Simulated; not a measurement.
**AlNH3 (quartet): wB97M-V, B2PLYP, RPA-PBE over a scan of the distance Al1–H4 along a hydrogen transfer, cc-pVDZ**

How well do these functionals follow the top wave-function level for AlNH3 (quartet) over a scan of the distance Al1–H4 along a hydrogen transfer?

Computed with an electronic-structure code, Gaussian basis. Level: cc-pVDZ, all electrons in the functionals, frozen cores in the correlation of double hybrids and RPA.

Plan: wB97M-V, B2PLYP, RPA-PBE, at 1.475 Å; 1.586 Å; 1.685 Å; 1.784 Å; 1.884 Å; 1.983 Å; 2.082 Å; 2.182 Å; 2.281 Å.

23 further runs of the same task are left out: 18 for a known fault of the program, 4 that didn't finish, 1 set aside as unsound or not needed.

**1. What is computed**

The geometry derives from fragments relaxed apart (PBE0/def2-TZVP) and kept rigid, so it is no stationary point. A hydrogen atom is moved between rigid fragments.

5 atoms, charge 0, spin multiplicity 4.

Atoms are counted from 1 here; the program's logs count them from 0.

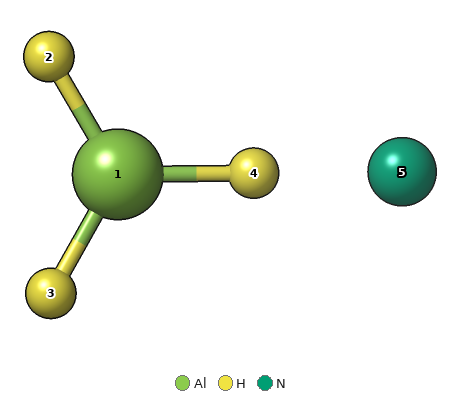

The structure; aluminium green, hydrogen yellow, nitrogen teal; atoms are numbered from 1 in the order of the file.

No dispersion term is added; wB97M-V holds VV10 nonlocal correlation.

The geometry shown and the zero of energy belong to the point 1.586 Å. The yardstick, UCCSDT(Q), and other wave-function levels (R restricted, U unrestricted, valence and pair active spaces) come from earlier runs.

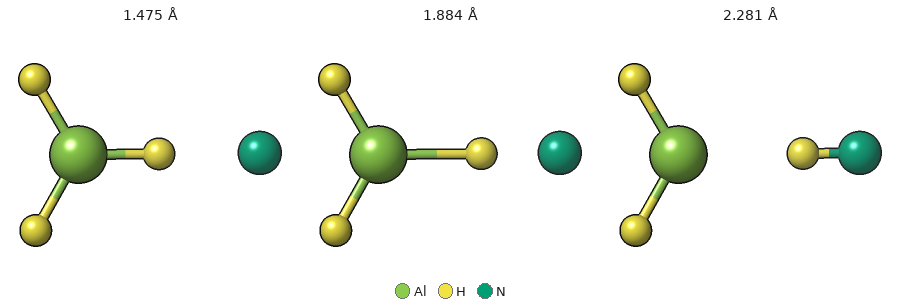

Three points of the scan; sticks are drawn by distance.

**2. wB97M-V, 1.475 Å**

in.yaml reads:

```yaml
crystal:
  periodic: [false, false, false]
  atoms:
    - {symbol: Al, position_ang: [-1.054359, 0.000000, 0.000000]}
    - {symbol: H, position_ang: [-1.847283, 1.373384, 0.000000]}
    - {symbol: H, position_ang: [-1.847283, -1.373384, 0.000000]}
    - {symbol: H, position_ang: [0.420641, 0.000000, 0.000000]}
    - {symbol: N, position_ang: [2.266641, 0.000000, 0.000000]}
basis:
  gaussian: {orbitals: cc-pVDZ}
magnetization: {spin_polarized: true, initial_magnetization: 3}
hamiltonian: {xc: {name: wB97M-V}}
output: {orbitals: {seedname: orbitals}}
```

Command:

```sh
$ dft run in.yaml --threads 1 --pin off --events-out ev --progress --plain --max-ram 2393MiB
```

What it wrote, cut to the lines that bear on the results:

```text
Functional definition: wB97M-V
  name "wB97M-V"
  cite "Mardirossian & Head-Gordon, J. Chem. Phys. 144, 214110 (2016) doi:10.1063/1.4952647"
  cite "Becke, J. Chem. Phys. 107, 8554 (1997) doi:10.1063/1.475007"
  cite "Vydrov & Van Voorhis, J. Chem. Phys. 133, 244103 (2010) doi:10.1063/1.3521275"
  # Of w^i u^j: cxij and so on, Table III.
[...]
  gx(w, u) = 1 - cx + cx01*u + cx10*w
  gss(w, u) = css00 + css04*u^4 + css10*w + css20*w^2 + css43*w^4*u^3
  gos(w, u) = cos00 + cos10*w + (cos20 + cos21*u)*w^2 + (cos60 + cos61*u)*w^6
[...]
      + integral(e_c_pw_mod_opposite_spin*gos(b97_w_opposite, b97_u_opposite)) + vv10(b, c)
444 factors; integrals over basis functions are off by at most 1.8e-3 eV
156 factors; integrals over basis functions are off by at most 1.5e-5 eV
[...]
mean field -8128.64818922 eV, -298.7223111581 hartree, gradient 6.8e-5 eV, S^2 3.753161; 0 other end points of the search recorded, 0 dependent functions left out
reference -8128.64823382 eV, -298.7223127971 hartree; 13, 10 occupied and 34, 37 virtual orbitals, 444 factors
Total energy: -8128.64823382 eV, -298.7223127971 hartree
```

Wall time 5.5 s (1 thread of Arm Neoverse V2, shared host).

From the report: ⟨S²⟩ of the determinant 3.753 (pure quartet: 3.75).

**3. wB97M-V, 1.586 Å**

in.yaml reads:

```yaml
crystal:
  periodic: [false, false, false]
  atoms:
    - {symbol: Al, position_ang: [-1.056898, 0.000000, 0.000000]}
    - {symbol: H, position_ang: [-1.849822, 1.373384, 0.000000]}
    - {symbol: H, position_ang: [-1.849822, -1.373384, 0.000000]}
    - {symbol: H, position_ang: [0.528950, 0.000000, 0.000000]}
    - {symbol: N, position_ang: [2.264102, 0.000000, 0.000000]}
basis:
  gaussian: {orbitals: cc-pVDZ}
magnetization: {spin_polarized: true, initial_magnetization: 3}
hamiltonian: {xc: {name: wB97M-V}}
output: {forces: true, orbitals: {seedname: orbitals}}
```

Launched as before.

What it wrote:

```text
Functional definition: wB97M-V
  name "wB97M-V"
  cite "Mardirossian & Head-Gordon, J. Chem. Phys. 144, 214110 (2016) doi:10.1063/1.4952647"
  cite "Becke, J. Chem. Phys. 107, 8554 (1997) doi:10.1063/1.475007"
  cite "Vydrov & Van Voorhis, J. Chem. Phys. 133, 244103 (2010) doi:10.1063/1.3521275"
  # Of w^i u^j: cxij and so on, Table III.
  parameter omega = 0.3/bohr
  parameter cx = 0.15
  parameter cx01 = 1.007
  parameter cx10 = 0.259
  parameter css00 = 0.443
  parameter css04 = -1.437
  parameter css10 = -4.535
  parameter css20 = -3.390
  parameter css43 = 4.278
  parameter cos00 = 1.000
  parameter cos10 = 1.358
  parameter cos20 = 2.924
  parameter cos21 = -8.812
  parameter cos60 = -1.390
  parameter cos61 = 9.142
  parameter b = 6.0
  parameter c = 0.01
  gx(w, u) = 1 - cx + cx01*u + cx10*w
  gss(w, u) = css00 + css04*u^4 + css10*w + css20*w^2 + css43*w^4*u^3
  gos(w, u) = cos00 + cos10*w + (cos20 + cos21*u)*w^2 + (cos60 + cos61*u)*w^6
  exchange = spin_sum(e_x_unif_sr(omega)*gx(b97_w, b97_u_x)) + cx*exact_x_sr(omega) + exact_x_lr(omega)
  correlation = spin_sum(e_c_pw_mod_same_spin*gss(b97_w, b97_u_same))
      + integral(e_c_pw_mod_opposite_spin*gos(b97_w_opposite, b97_u_opposite)) + vv10(b, c)
446 factors; integrals over basis functions are off by at most 2.1e-3 eV
156 factors; integrals over basis functions are off by at most 1.5e-5 eV
mean field evaluation 1: about -8128.0502 eV, gradient 7.4e0 eV
mean field evaluation 2: about -8128.5607 eV, gradient 3.0e0 eV
mean field evaluation 4: about -8128.6602 eV, gradient 3.1e-1 eV
mean field evaluation 8: about -8128.6862 eV, gradient 2.9e-2 eV
mean field evaluation 16: about -8128.6862 eV, gradient 2.2e-5 eV
mean field -8128.68618398 eV, -298.7237074397 hartree, gradient 2.2e-5 eV, S^2 3.754497; 0 other end points of the search recorded, 0 dependent functions left out
the calculation of the forces begins
reference -8128.68622864 eV, -298.7237090810 hartree; 13, 10 occupied and 34, 37 virtual orbitals, 446 factors
Total energy: -8128.68622864 eV, -298.7237090810 hartree
Atom 0 at    -1.056898     0.000000     0.000000 Å, force    -0.428236    -0.000000     0.000000 eV/Å
Atom 1 at    -1.849822     1.373384     0.000000 Å, force    -0.015422     0.012396    -0.000000 eV/Å
Atom 2 at    -1.849822    -1.373384     0.000000 Å, force    -0.015422    -0.012396     0.000000 eV/Å
Atom 3 at     0.528950     0.000000     0.000000 Å, force    -0.441438     0.000000     0.000000 eV/Å
Atom 4 at     2.264102     0.000000     0.000000 Å, force     0.900518    -0.000000    -0.000000 eV/Å
Dipole moment:    -0.052960    -0.000000    -0.000000 e Å
```

Run time: 6.5 s. Hardware: 1 thread of Arm Neoverse V2, shared host.

From the report: ⟨S²⟩ of the determinant 3.754 (pure quartet: 3.75).

**4. wB97M-V, 1.685 Å**

in.yaml reads:

```yaml
crystal:
  periodic: [false, false, false]
  atoms:
    - {symbol: Al, position_ang: [-1.059169, 0.000000, 0.000000]}
    - {symbol: H, position_ang: [-1.852092, 1.373384, 0.000000]}
    - {symbol: H, position_ang: [-1.852092, -1.373384, 0.000000]}
    - {symbol: H, position_ang: [0.625831, 0.000000, 0.000000]}
    - {symbol: N, position_ang: [2.261831, 0.000000, 0.000000]}
basis:
  gaussian: {orbitals: cc-pVDZ}
magnetization: {spin_polarized: true, initial_magnetization: 3}
hamiltonian: {xc: {name: wB97M-V}}
output: {orbitals: {seedname: orbitals}}
```

The command is unchanged.

What it wrote, cut to the lines that bear on the results:

```text
Functional definition: wB97M-V
  name "wB97M-V"
  cite "Mardirossian & Head-Gordon, J. Chem. Phys. 144, 214110 (2016) doi:10.1063/1.4952647"
  cite "Becke, J. Chem. Phys. 107, 8554 (1997) doi:10.1063/1.475007"
  cite "Vydrov & Van Voorhis, J. Chem. Phys. 133, 244103 (2010) doi:10.1063/1.3521275"
  # Of w^i u^j: cxij and so on, Table III.
[...]
  gx(w, u) = 1 - cx + cx01*u + cx10*w
[...]
446 factors; integrals over basis functions are off by at most 2.0e-3 eV
156 factors; integrals over basis functions are off by at most 1.5e-5 eV
[...]
mean field -8128.59772939 eV, -298.7204567938 hartree, gradient 2.8e-5 eV, S^2 3.757015; 0 other end points of the search recorded, 0 dependent functions left out
reference -8128.59777412 eV, -298.7204584375 hartree; 13, 10 occupied and 34, 37 virtual orbitals, 446 factors
Total energy: -8128.59777412 eV, -298.7204584375 hartree
```

Wall time 6 s (1 thread of Arm Neoverse V2, shared host).

From the report: ⟨S²⟩ of the determinant 3.757 (pure quartet: 3.75).

From 1.586 Å: +8.5 kJ/mol.

**5. wB97M-V, 1.784 Å**

in.yaml reads:

```yaml
crystal:
  periodic: [false, false, false]
  atoms:
    - {symbol: Al, position_ang: [-1.061436, 0.000000, 0.000000]}
    - {symbol: H, position_ang: [-1.854360, 1.373384, 0.000000]}
    - {symbol: H, position_ang: [-1.854360, -1.373384, 0.000000]}
    - {symbol: H, position_ang: [0.722564, 0.000000, 0.000000]}
    - {symbol: N, position_ang: [2.259564, 0.000000, 0.000000]}
basis:
  gaussian: {orbitals: cc-pVDZ}
magnetization: {spin_polarized: true, initial_magnetization: 3}
hamiltonian: {xc: {name: wB97M-V}}
output: {forces: true, orbitals: {seedname: orbitals}}
```

Launched as before.

What it wrote:

```text
Functional definition: wB97M-V
  name "wB97M-V"
  cite "Mardirossian & Head-Gordon, J. Chem. Phys. 144, 214110 (2016) doi:10.1063/1.4952647"
  cite "Becke, J. Chem. Phys. 107, 8554 (1997) doi:10.1063/1.475007"
  cite "Vydrov & Van Voorhis, J. Chem. Phys. 133, 244103 (2010) doi:10.1063/1.3521275"
  # Of w^i u^j: cxij and so on, Table III.
  parameter omega = 0.3/bohr
  parameter cx = 0.15
  parameter cx01 = 1.007
  parameter cx10 = 0.259
  parameter css00 = 0.443
  parameter css04 = -1.437
  parameter css10 = -4.535
  parameter css20 = -3.390
  parameter css43 = 4.278
  parameter cos00 = 1.000
  parameter cos10 = 1.358
  parameter cos20 = 2.924
  parameter cos21 = -8.812
  parameter cos60 = -1.390
  parameter cos61 = 9.142
  parameter b = 6.0
  parameter c = 0.01
  gx(w, u) = 1 - cx + cx01*u + cx10*w
  gss(w, u) = css00 + css04*u^4 + css10*w + css20*w^2 + css43*w^4*u^3
  gos(w, u) = cos00 + cos10*w + (cos20 + cos21*u)*w^2 + (cos60 + cos61*u)*w^6
  exchange = spin_sum(e_x_unif_sr(omega)*gx(b97_w, b97_u_x)) + cx*exact_x_sr(omega) + exact_x_lr(omega)
  correlation = spin_sum(e_c_pw_mod_same_spin*gss(b97_w, b97_u_same))
      + integral(e_c_pw_mod_opposite_spin*gos(b97_w_opposite, b97_u_opposite)) + vv10(b, c)
448 factors; integrals over basis functions are off by at most 1.7e-3 eV
156 factors; integrals over basis functions are off by at most 1.5e-5 eV
mean field evaluation 1: about -8127.7678 eV, gradient 8.2e0 eV
mean field evaluation 2: about -8128.2831 eV, gradient 4.4e0 eV
mean field evaluation 4: about -8128.4393 eV, gradient 4.5e-1 eV
mean field evaluation 8: about -8128.4674 eV, gradient 4.8e-2 eV
mean field evaluation 16: about -8128.4674 eV, gradient 3.6e-5 eV
mean field -8128.46743318 eV, -298.7156684962 hartree, gradient 3.6e-5 eV, S^2 3.761267; 0 other end points of the search recorded, 0 dependent functions left out
the calculation of the forces begins
reference -8128.46747797 eV, -298.7156701421 hartree; 13, 10 occupied and 34, 37 virtual orbitals, 448 factors
Total energy: -8128.46747797 eV, -298.7156701421 hartree
Atom 0 at    -1.061436     0.000000     0.000000 Å, force     0.806256     0.000000     0.000000 eV/Å
Atom 1 at    -1.854360     1.373384     0.000000 Å, force     0.003712     0.028085    -0.000000 eV/Å
Atom 2 at    -1.854360    -1.373384     0.000000 Å, force     0.003712    -0.028085    -0.000000 eV/Å
Atom 3 at     0.722564     0.000000     0.000000 Å, force    -1.280137     0.000000    -0.000000 eV/Å
Atom 4 at     2.259564     0.000000     0.000000 Å, force     0.466456     0.000000     0.000000 eV/Å
Dipole moment:    -0.140115    -0.000000     0.000000 e Å
```

Run time: 7 s. Hardware: 1 thread of Arm Neoverse V2, shared host.

From the report: ⟨S²⟩ of the determinant 3.761 (pure quartet: 3.75).

From 1.586 Å: +21.1 kJ/mol.

**6. wB97M-V, 1.884 Å**

in.yaml reads:

```yaml
crystal:
  periodic: [false, false, false]
  atoms:
    - {symbol: Al, position_ang: [-1.063726, 0.000000, 0.000000]}
    - {symbol: H, position_ang: [-1.856650, 1.373384, 0.000000]}
    - {symbol: H, position_ang: [-1.856650, -1.373384, 0.000000]}
    - {symbol: H, position_ang: [0.820274, 0.000000, 0.000000]}
    - {symbol: N, position_ang: [2.257274, 0.000000, 0.000000]}
basis:
  gaussian: {orbitals: cc-pVDZ}
magnetization: {spin_polarized: true, initial_magnetization: 3}
hamiltonian: {xc: {name: wB97M-V}}
output: {orbitals: {seedname: orbitals}}
```

Same command.

What it wrote, cut to the lines that bear on the results:

```text
Functional definition: wB97M-V
  name "wB97M-V"
  cite "Mardirossian & Head-Gordon, J. Chem. Phys. 144, 214110 (2016) doi:10.1063/1.4952647"
  cite "Becke, J. Chem. Phys. 107, 8554 (1997) doi:10.1063/1.475007"
  cite "Vydrov & Van Voorhis, J. Chem. Phys. 133, 244103 (2010) doi:10.1063/1.3521275"
  # Of w^i u^j: cxij and so on, Table III.
[...]
  gx(w, u) = 1 - cx + cx01*u + cx10*w
[...]
448 factors; integrals over basis functions are off by at most 1.2e-3 eV
156 factors; integrals over basis functions are off by at most 1.5e-5 eV
[...]
mean field -8128.36890360 eV, -298.7120476008 hartree, gradient 3.5e-5 eV, S^2 3.765937; 0 other end points of the search recorded, 0 dependent functions left out
reference -8128.36894839 eV, -298.7120492469 hartree; 13, 10 occupied and 34, 37 virtual orbitals, 448 factors
Total energy: -8128.36894839 eV, -298.7120492469 hartree
```

It took 6.5 s on 1 thread of Arm Neoverse V2, shared host.

From the report: ⟨S²⟩ of the determinant 3.766 (pure quartet: 3.75).

From 1.586 Å: +30.6 kJ/mol.

**7. wB97M-V, 1.983 Å**

in.yaml reads:

```yaml
crystal:
  periodic: [false, false, false]
  atoms:
    - {symbol: Al, position_ang: [-1.065993, 0.000000, 0.000000]}
    - {symbol: H, position_ang: [-1.858917, 1.373384, 0.000000]}
    - {symbol: H, position_ang: [-1.858917, -1.373384, 0.000000]}
    - {symbol: H, position_ang: [0.917007, 0.000000, 0.000000]}
    - {symbol: N, position_ang: [2.255007, 0.000000, 0.000000]}
basis:
  gaussian: {orbitals: cc-pVDZ}
magnetization: {spin_polarized: true, initial_magnetization: 3}
hamiltonian: {xc: {name: wB97M-V}}
output: {forces: true, orbitals: {seedname: orbitals}}
```

The command is unchanged.

What it wrote:

```text
Functional definition: wB97M-V
  name "wB97M-V"
  cite "Mardirossian & Head-Gordon, J. Chem. Phys. 144, 214110 (2016) doi:10.1063/1.4952647"
  cite "Becke, J. Chem. Phys. 107, 8554 (1997) doi:10.1063/1.475007"
  cite "Vydrov & Van Voorhis, J. Chem. Phys. 133, 244103 (2010) doi:10.1063/1.3521275"
  # Of w^i u^j: cxij and so on, Table III.
  parameter omega = 0.3/bohr
  parameter cx = 0.15
  parameter cx01 = 1.007
  parameter cx10 = 0.259
  parameter css00 = 0.443
  parameter css04 = -1.437
  parameter css10 = -4.535
  parameter css20 = -3.390
  parameter css43 = 4.278
  parameter cos00 = 1.000
  parameter cos10 = 1.358
  parameter cos20 = 2.924
  parameter cos21 = -8.812
  parameter cos60 = -1.390
  parameter cos61 = 9.142
  parameter b = 6.0
  parameter c = 0.01
  gx(w, u) = 1 - cx + cx01*u + cx10*w
  gss(w, u) = css00 + css04*u^4 + css10*w + css20*w^2 + css43*w^4*u^3
  gos(w, u) = cos00 + cos10*w + (cos20 + cos21*u)*w^2 + (cos60 + cos61*u)*w^6
  exchange = spin_sum(e_x_unif_sr(omega)*gx(b97_w, b97_u_x)) + cx*exact_x_sr(omega) + exact_x_lr(omega)
  correlation = spin_sum(e_c_pw_mod_same_spin*gss(b97_w, b97_u_same))
      + integral(e_c_pw_mod_opposite_spin*gos(b97_w_opposite, b97_u_opposite)) + vv10(b, c)
446 factors; integrals over basis functions are off by at most 1.6e-3 eV
156 factors; integrals over basis functions are off by at most 1.5e-5 eV
mean field evaluation 1: about -8127.7000 eV, gradient 8.9e0 eV
mean field evaluation 2: about -8128.1739 eV, gradient 5.1e0 eV
mean field evaluation 4: about -8128.3424 eV, gradient 3.8e-1 eV
mean field evaluation 8: about -8128.3688 eV, gradient 5.8e-2 eV
mean field evaluation 16: about -8128.3689 eV, gradient 3.3e-5 eV
mean field -8128.36894547 eV, -298.7120491398 hartree, gradient 3.3e-5 eV, S^2 3.766932; 0 other end points of the search recorded, 0 dependent functions left out
the calculation of the forces begins
reference -8128.36899017 eV, -298.7120507822 hartree; 13, 10 occupied and 34, 37 virtual orbitals, 446 factors
Total energy: -8128.36899017 eV, -298.7120507822 hartree
Atom 0 at    -1.065993     0.000000     0.000000 Å, force     0.560495     0.000000    -0.000000 eV/Å
Atom 1 at    -1.858917     1.373384     0.000000 Å, force    -0.036807     0.085371     0.000000 eV/Å
Atom 2 at    -1.858917    -1.373384     0.000000 Å, force    -0.036807    -0.085371    -0.000000 eV/Å
Atom 3 at     0.917007     0.000000     0.000000 Å, force     0.591386    -0.000000    -0.000000 eV/Å
Atom 4 at     2.255007     0.000000     0.000000 Å, force    -1.078266    -0.000000     0.000000 eV/Å
Dipole moment:    -0.201255     0.000000     0.000000 e Å
```

It took 7.5 s on 1 thread of Arm Neoverse V2, shared host.

From the report: ⟨S²⟩ of the determinant 3.767 (pure quartet: 3.75).

From 1.586 Å: +30.6 kJ/mol.

**8. wB97M-V, 2.082 Å**

in.yaml reads:

```yaml
crystal:
  periodic: [false, false, false]
  atoms:
    - {symbol: Al, position_ang: [-1.068260, 0.000000, 0.000000]}
    - {symbol: H, position_ang: [-1.861184, 1.373384, 0.000000]}
    - {symbol: H, position_ang: [-1.861184, -1.373384, 0.000000]}
    - {symbol: H, position_ang: [1.013740, 0.000000, 0.000000]}
    - {symbol: N, position_ang: [2.252740, 0.000000, 0.000000]}
basis:
  gaussian: {orbitals: cc-pVDZ}
magnetization: {spin_polarized: true, initial_magnetization: 3}
hamiltonian: {xc: {name: wB97M-V}}
output: {forces: true, orbitals: {seedname: orbitals}}
```

Same command.

What it wrote:

```text
Functional definition: wB97M-V
  name "wB97M-V"
  cite "Mardirossian & Head-Gordon, J. Chem. Phys. 144, 214110 (2016) doi:10.1063/1.4952647"
  cite "Becke, J. Chem. Phys. 107, 8554 (1997) doi:10.1063/1.475007"
  cite "Vydrov & Van Voorhis, J. Chem. Phys. 133, 244103 (2010) doi:10.1063/1.3521275"
  # Of w^i u^j: cxij and so on, Table III.
  parameter omega = 0.3/bohr
  parameter cx = 0.15
  parameter cx01 = 1.007
  parameter cx10 = 0.259
  parameter css00 = 0.443
  parameter css04 = -1.437
  parameter css10 = -4.535
  parameter css20 = -3.390
  parameter css43 = 4.278
  parameter cos00 = 1.000
  parameter cos10 = 1.358
  parameter cos20 = 2.924
  parameter cos21 = -8.812
  parameter cos60 = -1.390
  parameter cos61 = 9.142
  parameter b = 6.0
  parameter c = 0.01
  gx(w, u) = 1 - cx + cx01*u + cx10*w
  gss(w, u) = css00 + css04*u^4 + css10*w + css20*w^2 + css43*w^4*u^3
  gos(w, u) = cos00 + cos10*w + (cos20 + cos21*u)*w^2 + (cos60 + cos61*u)*w^6
  exchange = spin_sum(e_x_unif_sr(omega)*gx(b97_w, b97_u_x)) + cx*exact_x_sr(omega) + exact_x_lr(omega)
  correlation = spin_sum(e_c_pw_mod_same_spin*gss(b97_w, b97_u_same))
      + integral(e_c_pw_mod_opposite_spin*gos(b97_w_opposite, b97_u_opposite)) + vv10(b, c)
446 factors; integrals over basis functions are off by at most 1.4e-3 eV
156 factors; integrals over basis functions are off by at most 1.5e-5 eV
mean field evaluation 1: about -8127.8064 eV, gradient 9.2e0 eV
mean field evaluation 2: about -8128.2908 eV, gradient 5.1e0 eV
mean field evaluation 4: about -8128.4482 eV, gradient 3.1e-1 eV
mean field evaluation 8: about -8128.4746 eV, gradient 4.1e-2 eV
mean field evaluation 16: about -8128.4746 eV, gradient 4.6e-5 eV
mean field -8128.47463002 eV, -298.7159329751 hartree, gradient 4.6e-5 eV, S^2 3.763548; 0 other end points of the search recorded, 0 dependent functions left out
the calculation of the forces begins
reference -8128.47467454 eV, -298.7159346114 hartree; 13, 10 occupied and 34, 37 virtual orbitals, 446 factors
Total energy: -8128.47467454 eV, -298.7159346114 hartree
Atom 0 at    -1.068260     0.000000     0.000000 Å, force     0.251528     0.000000     0.000000 eV/Å
Atom 1 at    -1.861184     1.373384     0.000000 Å, force    -0.073383     0.120699     0.000000 eV/Å
Atom 2 at    -1.861184    -1.373384     0.000000 Å, force    -0.073383    -0.120699     0.000000 eV/Å
Atom 3 at     1.013740     0.000000     0.000000 Å, force     1.411757     0.000000     0.000000 eV/Å
Atom 4 at     2.252740     0.000000     0.000000 Å, force    -1.516520     0.000000     0.000000 eV/Å
Dipole moment:    -0.210236     0.000000    -0.000000 e Å
```

Run time: 7 s. Hardware: 1 thread of Arm Neoverse V2, shared host.

From the report: ⟨S²⟩ of the determinant 3.764 (pure quartet: 3.75).

From 1.586 Å: +20.4 kJ/mol.

**9. wB97M-V, 2.182 Å**

in.yaml reads:

```yaml
crystal:
  periodic: [false, false, false]
  atoms:
    - {symbol: Al, position_ang: [-1.070551, 0.000000, 0.000000]}
    - {symbol: H, position_ang: [-1.863474, 1.373384, 0.000000]}
    - {symbol: H, position_ang: [-1.863474, -1.373384, 0.000000]}
    - {symbol: H, position_ang: [1.111449, 0.000000, 0.000000]}
    - {symbol: N, position_ang: [2.250449, 0.000000, 0.000000]}
basis:
  gaussian: {orbitals: cc-pVDZ}
magnetization: {spin_polarized: true, initial_magnetization: 3}
hamiltonian: {xc: {name: wB97M-V}}
output: {orbitals: {seedname: orbitals}}
```

Launched as before.

What it wrote, cut to the lines that bear on the results:

```text
Functional definition: wB97M-V
  name "wB97M-V"
  cite "Mardirossian & Head-Gordon, J. Chem. Phys. 144, 214110 (2016) doi:10.1063/1.4952647"
  cite "Becke, J. Chem. Phys. 107, 8554 (1997) doi:10.1063/1.475007"
  cite "Vydrov & Van Voorhis, J. Chem. Phys. 133, 244103 (2010) doi:10.1063/1.3521275"
  # Of w^i u^j: cxij and so on, Table III.
[...]
  gx(w, u) = 1 - cx + cx01*u + cx10*w
[...]
448 factors; integrals over basis functions are off by at most 1.0e-3 eV
156 factors; integrals over basis functions are off by at most 1.5e-5 eV
[...]
mean field -8128.61162913 eV, -298.7209675995 hartree, gradient 3.4e-5 eV, S^2 3.759510; 0 other end points of the search recorded, 0 dependent functions left out
reference -8128.61167349 eV, -298.7209692300 hartree; 13, 10 occupied and 34, 37 virtual orbitals, 448 factors
Total energy: -8128.61167349 eV, -298.7209692300 hartree
```

Run time: 6 s. Hardware: 1 thread of Arm Neoverse V2, shared host.

From the report: ⟨S²⟩ of the determinant 3.760 (pure quartet: 3.75).

From 1.586 Å: +7.2 kJ/mol.

[end of part 1 of 3]
